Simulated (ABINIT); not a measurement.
Run report: AgB₂, positron calculation (part 1 of 2)

System: AgB₂ (P6/mmm, 3 atoms in the cell).
Method: Kohn-Sham DFT of a periodic cell, LDA, JTH PAW LDA v2.0, no spin polarisation (ABINIT 10.8.3).

The structure derives from an entry of the Crystallography Open Database. Some settings of this run were made unusual or wrong on purpose. The geometry was changed: volume scaled by 0.96.

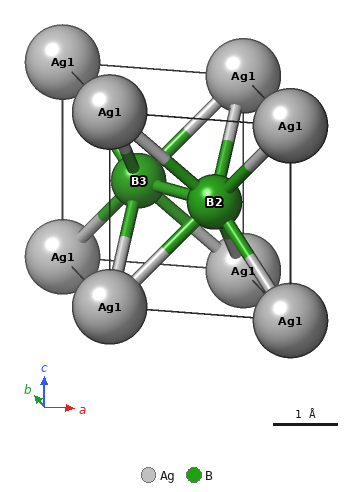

Fig. 1: The structure as given in the input (ball-and-stick view of the cell of the calculation, seen slightly off an axis; atoms are numbered from 1 in the order of the input). An atom can appear more than once, as a periodic image.

Input:
```
# Datasets
ndtset 2

# Pseudopotentials
pp_dirpath "./"
pseudos "Ag.LDA_PW-JTH.xml, B.LDA_PW-JTH.xml"

# Structure
structure "poscar:POSCAR"
natom 3
chkprim 0
chksymtnons 0
tolsym 1.0e-6

# Plane-wave basis
ecut 13.0
pawecutdg 26.0
pawovlp 30

# Exchange and correlation
ixc 7

# SCF cycle
nstep 75

# Output
iomode 3
prteig 0
prtebands 0
prtwf 0

# Dataset 1: electrons
kptopt1 1
ngkpt1 7 7 6
nshiftk1 1
shiftk1 0.0 0.0 0.0
nband1 13
occopt1 3
tsmear1 0.05 eV
tolvrs1 1.0e-10
prtden1 1

# Dataset 2: positron in the electrons' density
positron2 1
ixcpositron2 1
getden2 1
kptopt2 0
nkpt2 1
kpt2 0.0 0.0 0.0
nband2 8
occopt2 1
posocc2 1.0
toldfe2 1.0e-7
nline2 10
nnsclo2 2
optforces2 0
optstress2 0
prtden2 0
```

File POSCAR:
```
AgB2
1.0
    2.9594544892      0.0000000000      0.0000000000
   -1.4797272446      2.5629627690      0.0000000000
    0.0000000000      0.0000000000      3.1962108483
Ag B
1 2
Direct
    0.0000000000      0.0000000000      0.0000000000  Ag
    0.6666666667      0.3333333333      0.5000000000  B
    0.3333333333      0.6666666667      0.5000000000  B
```

Machine: 1 thread of Arm Neoverse V1, 112 GiB of memory available, shared host.

Command:
```bash
abinit run.abi > log 2>&1
```

Output:
```
.Version 10.8.3 of ABINIT
 DATASET    1 : space group P6/m m m (#191); Bravais hP (primitive hexag.)
================================================================================
 Values of the parameters that define the memory need for DATASET  1.
     intxc =       0    ionmov =       0      iscf =      17    lmnmax =      18
     lnmax =       6     mgfft =      20  mpssoang =       3    mqgrid =    3001
     natom =       3  nloc_mem =       2    nspden =       1   nspinor =       1
    nsppol =       1      nsym =      24    n1xccc =       1    ntypat =       2
    occopt =       3   xclevel =       1
       mpw =         376          nfft =        8000          nkpt =          32
 PAW method is used; the additional fine FFT grid is defined by:
   mgfftf=        30    nfftf =     21870
================================================================================
================================================================================

 DATASET    2 : space group P6/m m m (#191); Bravais hP (primitive hexag.)
================================================================================
 Values of the parameters that define the memory need for DATASET  2.
     intxc =       0    ionmov =       0      iscf =      17    lmnmax =      18
     lnmax =       6     mgfft =      20  mpssoang =       3    mqgrid =    3001
     natom =       3  nloc_mem =       2    nspden =       1   nspinor =       1
    nsppol =       1      nsym =      24    n1xccc =       1    ntypat =       2
    occopt =       1   xclevel =       1
       mpw =         182          nfft =        8000          nkpt =           1
 PAW method is used; the additional fine FFT grid is defined by:
   mgfftf=        30    nfftf =     21870
================================================================================
================================================================================

--------------------------------------------------------------------------------
------------- Echo of variables that govern the present computation ------------
--------------------------------------------------------------------------------
 -outvars: echo values of preprocessed input variables --------
            acell      1.0000000000E+00  1.0000000000E+00  1.0000000000E+00 Bohr
              amu      1.07868200E+02  1.08110000E+01
          chkprim           0
      chksymtnons           0
             ecut      1.30000000E+01 Hartree
           getden1          0
           getden2          1
              ixc           7
           jdtset        1    2
           kptopt1          1
           kptopt2          0
         kptrlatt        7    0    0      0    7    0      0    0    6
          kptrlen1     3.62397789E+01
          kptrlen2     3.00000000E+01
            natom           3
            nband1         13
            nband2          8
           ndtset           2
            ngfft          20      20      20
          ngfftdg          27      27      30
             nkpt1         32
             nkpt2          1
            nline1          4
            nline2         10
           nnsclo1          0
           nnsclo2          2
            nstep          75
             nsym          24
           ntypat           2
           occopt1          3
           occopt2          1
        optforces1          2
        optforces2          0
        optstress1          1
        optstress2          0
        pawecutdg      2.60000000E+01 Hartree
          pawovlp      3.0000000000E+01
         positron1          0
         positron2          1
           prtden1          1
           prtden2          0
        prtebands           0
           prteig           0
            prtwf           0
            rprim      5.5925584667E+00  0.0000000000E+00  0.0000000000E+00
                      -2.7962792333E+00  4.8432977043E+00  0.0000000000E+00
                       0.0000000000E+00  0.0000000000E+00  6.0399631439E+00
           shiftk1     0.00000000E+00  0.00000000E+00  0.00000000E+00
           shiftk2     5.00000000E-01  5.00000000E-01  5.00000000E-01
          spgroup         191
           toldfe1     0.00000000E+00 Hartree
           toldfe2     1.00000000E-07 Hartree
           tolsym      1.00000000E-06
           tolvrs1     1.00000000E-10
           tolvrs2     0.00000000E+00
           tsmear1     1.83746611E-03 Hartree
           tsmear2     1.00000000E-02 Hartree
            typat      1  2  2
           useylm           1
           xangst      0.0000000000E+00  0.0000000000E+00  0.0000000000E+00
                       1.4797272446E+00  8.5432092300E-01  1.5981054241E+00
                       4.7510437057E-17  1.7086418460E+00  1.5981054241E+00
            xcart      0.0000000000E+00  0.0000000000E+00  0.0000000000E+00
                       2.7962792333E+00  1.6144325681E+00  3.0199815720E+00
                       8.9781714161E-17  3.2288651362E+00  3.0199815720E+00
             xred      0.0000000000E+00  0.0000000000E+00  0.0000000000E+00
                       6.6666666667E-01  3.3333333333E-01  5.0000000000E-01
                       3.3333333333E-01  6.6666666667E-01  5.0000000000E-01
            znucl       47.00000    5.00000

================================================================================

 chkinp: Checking input parameters for consistency, jdtset=   1.

 chkinp: Checking input parameters for consistency, jdtset=   2.

================================================================================
== DATASET  1 ==================================================================

--- !DatasetInfo
iteration_state: {dtset: 1, }
dimensions: {natom: 3, nkpt: 32, mband: 13, nsppol: 1, nspinor: 1, nspden: 1, mpw: 376, }
cutoff_energies: {ecut:  13.0, pawecutdg:  26.0, }
electrons: {nelect:   1.70000000E+01, charge:   0.00000000E+00, occopt:   3.00000000E+00, tsmear:   1.83746611E-03, }
meta: {optdriver: 0, ionmov: 0, optcell: 0, iscf: 17, paral_kgb: 0, }
...

 Exchange-correlation functional for the present dataset will be:
  LDA: Perdew-Wang 92 LSD fit to Ceperley-Alder data - ixc=7
  J.P.Perdew and Y.Wang, PRB 45, 13244 (1992)

 Real(R)+Recip(G) space primitive vectors, cartesian coordinates (Bohr,Bohr^-1):
 R(1)=  5.5925585  0.0000000  0.0000000  G(1)=  0.1788090  0.1032354  0.0000000
 R(2)= -2.7962792  4.8432977  0.0000000  G(2)=  0.0000000  0.2064709  0.0000000
 R(3)=  0.0000000  0.0000000  6.0399631  G(3)=  0.0000000  0.0000000  0.1655639
 Unit cell volume ucvol=  1.6360101E+02 bohr^3
 Angles (23,13,12)=  9.00000000E+01  9.00000000E+01  1.20000000E+02 degrees

 Coarse grid specifications (used for wave-functions):

 getcut: wavevector=  0.0000  0.0000  0.0000  ngfft=  20  20  20
         ecut(hartree)=     13.000   => boxcut(ratio)=   2.04014

 Fine grid specifications (used for densities):

 getcut: wavevector=  0.0000  0.0000  0.0000  ngfft=  27  27  30
         ecut(hartree)=     26.000   => boxcut(ratio)=   2.02740

--- Pseudopotential description ------------------------------------------------
- pspini: atom type   1  psp file is ./Ag.LDA_PW-JTH.xml
 Pseudopotential format is: paw10
 basis_size (lnmax)=  6 (lmn_size= 18), orbitals=   0   0   1   1   2   2
 Spheres core radius: rc_sph= 2.51516130
 Shapefunction is BESSEL type: shapef(r,l)=aa(1,l)*jl(q(1,l)*r)+aa(2,l)*jl(q(2,l)*r)
 Radius for shape functions =  2.20290272
 Compensation charge density is not taken into account in XC energy/potential

- pspini: atom type   2  psp file is ./B.LDA_PW-JTH.xml
 Pseudopotential format is: paw10
 basis_size (lnmax)=  4 (lmn_size=  8), orbitals=   0   0   1   1
 Spheres core radius: rc_sph= 1.70616958
 Shapefunction is SIN type: shapef(r)=[sin(pi*r/rshp)/(pi*r/rshp)]**2
 Radius for shape functions =  1.40269776
 Compensation charge density is not taken into account in XC energy/potential

   8.13481858E+02                                ecore*ucvol(ha*bohr**3)
--------------------------------------------------------------------------------

================================================================================

--- !BeginCycle
iteration_state: {dtset: 1, }
solver: {iscf: 17, nstep: 75, nline: 4, wfoptalg: 10, }
tolerances: {tolvrs: 1.00E-10, }
...

     iter   Etot(hartree)      deltaE(h)  residm     nres2
 ETOT  1  -44.103581715083    -4.410E+01 2.319E-01 1.893E+01
 ETOT  2  -44.048126781261     5.545E-02 8.662E-03 6.044E+00
 ETOT  3  -43.995423340963     5.270E-02 5.315E-03 1.877E-01
 ETOT  4  -43.993855821187     1.568E-03 5.559E-04 2.184E-02
 ETOT  5  -43.993735827756     1.200E-04 7.007E-05 3.605E-04
 ETOT  6  -43.993737704470    -1.877E-06 9.361E-06 6.797E-05
 ETOT  7  -43.993737463170     2.413E-07 2.138E-05 1.741E-05
 ETOT  8  -43.993737334648     1.285E-07 2.155E-06 1.591E-07
 ETOT  9  -43.993737333665     9.826E-10 1.231E-05 3.956E-08
 ETOT 10  -43.993737333455     2.099E-10 1.533E-06 3.662E-09
 ETOT 11  -43.993737333434     2.140E-11 6.849E-06 6.946E-11

 At SCF step   11       nres2   =  6.95E-11 < tolvrs=  1.00E-10 =>converged.

 Cartesian components of stress tensor (hartree/bohr^3)
  sigma(1 1)= -1.58343050E-03  sigma(3 2)=  0.00000000E+00
  sigma(2 2)= -1.58343050E-03  sigma(3 1)=  0.00000000E+00
  sigma(3 3)= -2.58667059E-03  sigma(2 1)=  0.00000000E+00

--- !ResultsGS
iteration_state: {dtset: 1, }
comment   : Summary of ground state results
lattice_vectors:
- [  5.5925585,   0.0000000,   0.0000000, ]
- [ -2.7962792,   4.8432977,   0.0000000, ]
- [  0.0000000,   0.0000000,   6.0399631, ]
lattice_lengths: [   5.59256,    5.59256,    6.03996, ]
lattice_angles: [ 90.000,  90.000, 120.000, ] # degrees, (23, 13, 12)
lattice_volume:   1.6360101E+02
convergence: {deltae:  2.140E-11, res2:  6.946E-11, residm:  6.849E-06, diffor: null, }
etotal    :  -4.39937373E+01
entropy   :   0.00000000E+00
fermie    :   3.16719185E-01
cartesian_stress_tensor: # hartree/bohr^3
- [ -1.58343050E-03,   0.00000000E+00,   0.00000000E+00, ]
- [  0.00000000E+00,  -1.58343050E-03,   0.00000000E+00, ]
- [  0.00000000E+00,   0.00000000E+00,  -2.58667059E-03, ]
pressure_GPa:   5.6425E+01
xred      :
- [  0.0000E+00,   0.0000E+00,   0.0000E+00, Ag]
- [  6.6667E-01,   3.3333E-01,   5.0000E-01,  B]
- [  3.3333E-01,   6.6667E-01,   5.0000E-01,  B]
cartesian_forces: # hartree/bohr
- [  2.00612209E-30,   1.15823513E-30,  -0.00000000E+00, ]
- [  2.00612209E-30,   1.15823513E-30,  -0.00000000E+00, ]
- [ -4.01224419E-30,  -2.31647026E-30,  -0.00000000E+00, ]
force_length_stats: {min:   2.31647026E-30, max:   4.63294052E-30, mean:   3.08862701E-30, }
...

 Integrated electronic density in atomic spheres:
 ------------------------------------------------
 Atom  Sphere_radius  Integrated_density
    1        2.51516         10.26558283
    2        1.70617          2.03270152
    3        1.70617          2.03270152

================================================================================

 ----iterations are completed or convergence reached----

 Mean square residual over all n,k,spin=   37.796E-09; max=  68.493E-07
 reduced coordinates (array xred) for    3 atoms
       0.000000000000      0.000000000000      0.000000000000
       0.666666666667      0.333333333333      0.500000000000
       0.333333333333      0.666666666667      0.500000000000
 rms dE/dt=  1.1219E-29; max dE/dt=  3.3658E-29; dE/dt below (all hartree)
    1       0.000000000000      0.000000000000      0.000000000000
    2       0.000000000000      0.000000000000      0.000000000000
    3       0.000000000000      0.000000000000      0.000000000000

 cartesian coordinates (angstrom) at end:
    1      0.00000000000000     0.00000000000000     0.00000000000000
    2      1.47972724460000     0.85432092300000     1.59810542415000
    3      0.00000000000000     1.70864184600000     1.59810542415000

 cartesian forces (hartree/bohr) at end:
    1      0.00000000000000     0.00000000000000    -0.00000000000000
    2      0.00000000000000     0.00000000000000    -0.00000000000000
    3     -0.00000000000000    -0.00000000000000    -0.00000000000000
 frms,max,avg= 1.8913900E-30 4.0122442E-30   0.000E+00  0.000E+00  0.000E+00 h/b
```
